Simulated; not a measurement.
# Electron bands of ZnCdSe₂

ZnCdSe₂ (space group P3m1, No. 156); a = 4.124 Å and c = 6.831 Å. The bands below were taken from a PBEsol calculation by the program (a plane-wave cutoff of 420 eV and 12 × 12 × 6 k-points). Dots are the computed points. Zero is the top of the valence band.

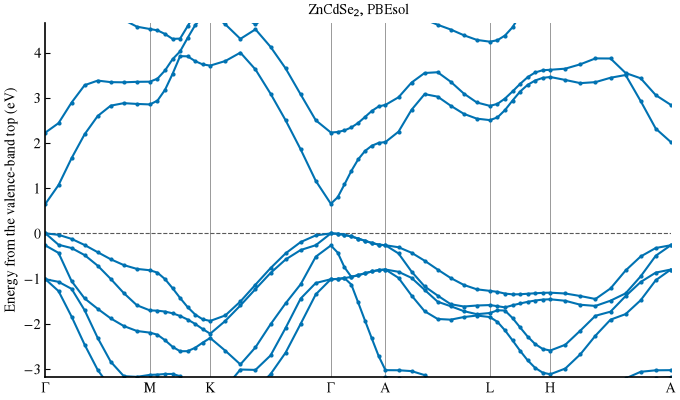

**Where on the path does the valence band peak?** At Γ.

**Where is the bottom of the conduction band?** At Γ.

**Is the gap on this path direct, and how large is it?** Direct, 0.66 eV.

Gaps from PBEsol tend to fall short of measured ones, often by a third or more. Spin–orbit coupling isn't included. The structure is taken as given: this run doesn't tell whether it is the form that the compound takes at room conditions.

Measured cost of the runs behind these results (PBEsol, ZnCdSe2, 4 atoms, k-mesh 12×12×6, cutoff 420 eV), all on 2 threads of AMD EPYC 7R43 (Zen 3), shared host:

| run | dense mesh | wall time |
| --- | --- | --- |
| cell relaxation | – | 67 s |
| SCF, dense-mesh levels and bands, from a saved state | 18×18×8 | 55 s |
